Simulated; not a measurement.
# TePb: convergence and level of theory in optics, part 2 of 2

How far do the settings move the optical read-outs of TePb?

DFT, PBE, plane-wave PAW, default files, scalar-relativistic, independent-particle optical response without local fields.

So far. Step 4 (Hybrid HSE06): Against “base functional on a coarse mesh, 6×6×6”: ε∞ goes from 30.7 to 21.2 and the least direct gap goes from 0.730 to 1.11 eV, at 250 times that run's time. Step 5 (Functional LDA): ε∞ goes from 29.4 to 32.1, the least direct gap goes from 0.730 to 0.651 eV, the onset goes from 0.950 to 0.871 eV and the main peak goes from 1.91 to 1.82 eV, at about the same cost.

In doubt: masses and optical values from hybrid runs of this build are listed as unsure, which bears on optical spectra.

## (6) Functional r2SCAN (continued)

Level of this step: DFT, r2SCAN, plane-wave PAW, default files, scalar-relativistic, independent-particle optical response without local fields.

The Im ε has structure finer than the step of the table below, so its rows give means over 1 eV, whole bins alone (the curve runs from 0 to 20 eV). Peaks (eV: height): base run 1.9: 93.5; functional r2SCAN 2.2: 74.1.

The runs together. Table of Im ε by photon energy; means over each step:

| photon energy (eV) | base run | functional r2SCAN |
| --- | --- | --- |
| 1 | 5.43 | 1.11 |
| 2 | 61.3 | 46.2 |
| 3 | 13.8 | 22.5 |
| 4 | 3.66 | 5.27 |
| 5 | 2.06 | 2.18 |
| 6 | 4.06 | 2.85 |
| 7 | 4.72 | 4.71 |
| 8 | 2.24 | 3.16 |
| 9 | 1.71 | 1.81 |
| 10 | 1.57 | 1.78 |
| 11 | 0.950 | 1.20 |
| 12 | 0.696 | 0.810 |
| 13 | 0.546 | 0.637 |
| 14 | 0.389 | 0.489 |
| 15 | 0.336 | 0.345 |
| 16 | 0.260 | 0.322 |
| 17 | 0.188 | 0.229 |
| 18 | 0.425 | 0.175 |
| 19 | 0.451 | 0.468 |

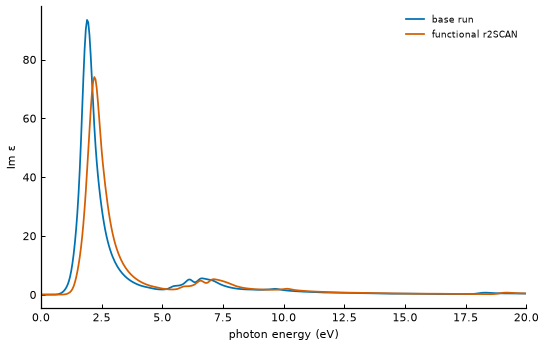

Im ε, plotted against photon energy.

ε∞ goes from 29.4 to 23.5, the least direct gap goes from 0.730 to 1.02 eV, the onset goes from 0.950 to 1.21 eV and the main peak goes from 1.91 to 2.21 eV, at about the same cost.

## (7) Static response with local fields, r2SCAN

A static field by perturbation theory: the induced potential is included, and the Born charges come with it.

This step: DFT, r2SCAN, plane-wave PAW, default files, scalar-relativistic, static field response by perturbation theory with local fields.

File input.yaml:

```yaml
crystal:
  lattice:
    - [0.0, 3.231, 3.231]
    - [3.231, 0.0, 3.231]
    - [3.231, 3.231, 0.0]
  atoms:
    - { symbol: Pb, position: [0.0, 0.0, 0.0] }
    - { symbol: Te, position: [0.5, 0.5, 0.5] }
kpoints:
  mp_grid: { grid: [6, 6, 6] }
scf:
  occupations: { method: fixed }
hamiltonian:
  xc: r2scan
  pseudopotentials: { kind: paw }
dielectric: {}
```

Started as:

```sh
> dft run input.yaml --threads 4 --pin off --max-ram 8192MiB --backend cpu --events-out ev --progress --plain --runs-dir out
```

Numbers of over 12 decimals in the logs are rounded to 6 here.

The program printed:

```text
[...]
Crystal: 2 atoms, lattice volume = 67.459 Å³
Basis set: ecut = 500 eV, 1687 PW (Γ), exchange–correlation on 144×144×144 points (64 copies of the dense FFT grid, shifted against one another)
Bands: 19, of which v1, the nominal top of the filled ones, is band 15 counted from 1 (14 counted from 0)
[...]
k-points: 30 of 216 (irreducible under 8 space group operations, time reversal used)
[...]
SCF 1 converged in 8 iterations: F = -18916.676124 eV  dr2 = 9.46e-11
[...]
DFPT response loops at Γ: preconditioner auto → none (the input reference at scf.mixing.eps_inf says where Resta's filter doesn't serve); β = 0.50; Broyden in place of MSR1
[...]
Bands: 16, of which v1, the nominal top of the filled ones, is band 15 counted from 1 (14 counted from 0)
k-points: 110
[...]
SCF 1 converged in 4 iterations: F = -18916.671184 eV  dr2 = 2.03e-9
[...]
SCF converged after 8 iterations
Free energy (F): -18916.676124 eV
[...]
Fermi energy:    8.595178 eV
[...]
ε∞ (high-frequency dielectric tensor):
[...]
solved inside a basis spanned on kpoints, on 10×10×10 k-points transformed towards the longest dipole: ε∞ is read to err by 1.1e-1, Z* by 4.8e-2 e (field_mesh: kpoints solves on kpoints); Z* is corrected for what the basis lacks
```

It took 37 s on 4 threads of AMD EPYC 9R14 (Zen 4), shared host; peak memory 1.4 GiB; 2.3 min of CPU time.

Read-outs, printed or worked out from the files:

| Item | Value |
| --- | --- |
| electronic dielectric constant ε∞, mean over x, y and z (by symmetry where fewer were run) | 24.04 |

ε∞ with local fields:

```
24.04  0.00  0.00
 0.00 24.04  0.00
 0.00  0.00 24.04
```

Diagonal elements. Born, by row:

| atom | Z*xx (e) | Z*yy (e) | Z*zz (e) |
| --- | --- | --- | --- |
| Pb1 | 5.8 | 5.8 | 5.8 |
| Te2 | -5.8 | -5.8 | -5.8 |

The ε∞ with local fields is isotropic, 24.04.

## (8) Runs side by side

Missteps, static runs and runs along another axis are left out of this table.

Times are for 4 threads of AMD EPYC 9R14 (Zen 4), shared host. The series side by side:

| no. | run | electronic dielectric constant ε∞, mean over x, y and z (by symmetry where fewer were run) | least direct gap on the mesh (eV) | time | memory (GiB) |
| --- | --- | --- | --- | --- | --- |
| 1 | spectrum | 29.35 | 0.7302 | 18 s | 0.75 |
| 2 | base functional on a coarse mesh, 6×6×6 (k not converged) | 30.73 | 0.7305 | 1.2 s | 0.38 |
| 3 | hybrid HSE06 (k not converged) | 21.25 | 1.113 | 5.2 min | 1.6 |
| 4 | functional LDA | 32.11 | 0.6505 | 18 s | 0.74 |
| 5 | functional r2SCAN | 23.46 | 1.017 | 22 s | 0.95 |

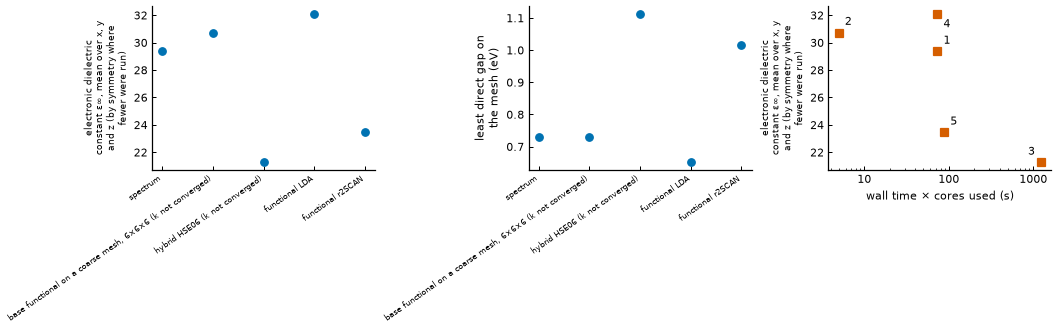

The series as plots; the last panel sets the first result against cost, with the runs numbered as in the table.

## (9) What came out

| Property | Result |
| --- | --- |
| electronic dielectric constant ε∞, mean over x, y and z (by symmetry where fewer were run) (independent particles) | 29.4 |
| absorption onset, first axis (α over 10⁴ cm⁻¹, or the direct gap if that lies higher) | 0.950 eV |
| main peak of Im epsilon, first axis | 1.91 eV |
| centre of weight of the strongest loss peak in the window, first axis | 14.4 eV |
| photocurrent from vertical transitions in a film 500 nm thick on a perfect mirror (two passes), AM1.5G, no front reflection, all carriers collected | 51.6 mA/cm² |
| electronic dielectric constant ε∞, mean over x, y and z (by symmetry where fewer were run) (static response with local fields, r2SCAN) | 24.0 |

**Reading.** ε∞ moves most in “hybrid HSE06, against base functional on a coarse mesh, 6×6×6” (-31 %), “functional r2SCAN” (-20 %) and “functional LDA” (+9 %). The absorption coefficient passes 10⁴ cm⁻¹ at 0.95 eV, in the infrared, so it absorbs across the visible. Across the runs of step 8 the electronic dielectric constant ε∞, mean over x, y and z (by symmetry where fewer were run) runs from 21.2 (hybrid HSE06 (k not converged)) to 32.1 (functional LDA), while the wall time spans a factor of 250. In the base spectrum excitons and phonon-assisted transitions are missing, and so are local fields; PBE gaps are as a rule too small, which pulls the onset down and ε∞ up, while the missing spin-orbit coupling works the other way with such heavy atoms. In the base run ε includes the program's bounded estimate of what the bands above those summed add. Spin-orbit coupling is left out although heavy atoms are present.

[Logs are printed without paths, hosts, clocks, repeated set-up lines and the standing remarks that a program may print on its own settings, such as how far it seeks lower states.]

[Hosts, paths, dates, database ids (printed as entryN), source tags and the programs' standing remarks are cut or masked in the printed files.]
